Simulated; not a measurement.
# How phonons limit the conductivity of NbAs

NbAs (space group I4₁md, No. 109), a = 3.473 Å and c = 11.751 Å. Computed with PBE: phonons by linear response on 4 × 4 × 4 wavevectors and couplings interpolated to a 28 × 28 × 28 mesh, at the computed lattice constants.

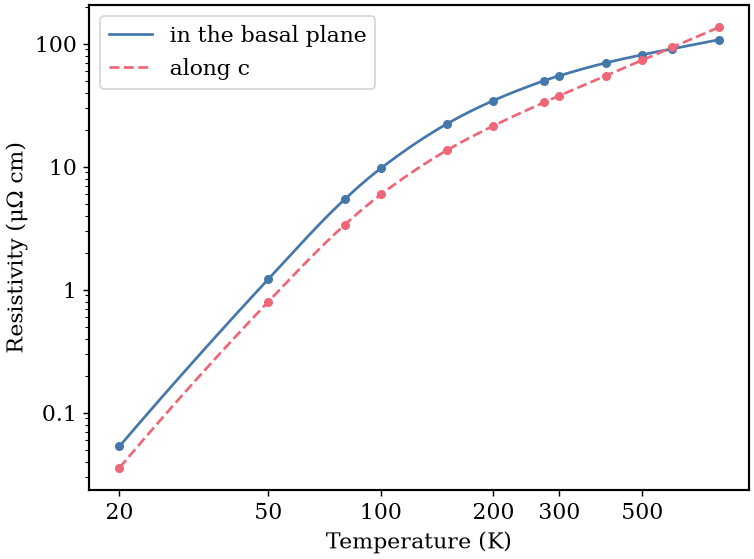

At 300 K scattering by phonons gives 55.0 μΩ cm in the basal plane and 37.8 μΩ cm along c. Between the two finest meshes of electron states the mean over directions at 300 K still changes by 6 %. Impurities, defects and surfaces, which add to the resistivity of a real sample, are left out.

The run (DFPT phonons and electron-phonon coupling, PBE, NbAs, 4 atoms, k-mesh 20×20×20, cutoff 420 eV, q-mesh 4×4×4, dense mesh 28×28×28) took 5.1 min on 1 × NVIDIA GB200 (shared by up to 2 runs) with 16 threads of Arm Neoverse V2, shared host.
